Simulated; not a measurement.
# Vibrational modes of NbB₂

NbB₂ in the hexagonal space group P6/mmm. Drawn are two of the zone-centre modes. The arrows give direction and relative size of each atom's displacement. Modes computed with r²SCAN by linear response, at the computed lattice constants.

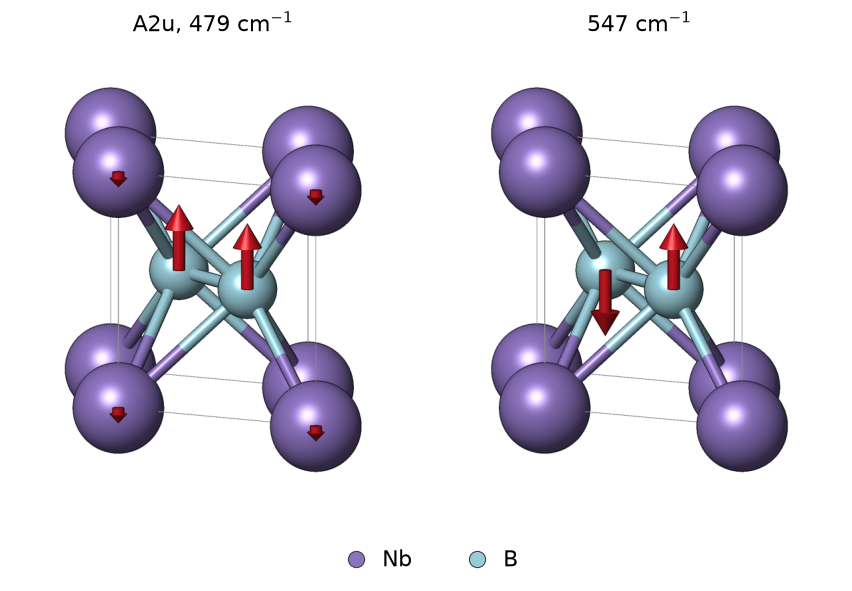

- The A2u mode at 479 cm⁻¹: B has 81 % of the kinetic energy.
- The mode at 547 cm⁻¹: only B atoms move.

Run time: 3.6 min on 4 threads of Arm Neoverse V1, shared host (DFPT phonons, r2SCAN, NbB2, 3 atoms, k-mesh 18×18×16, cutoff 500 eV).
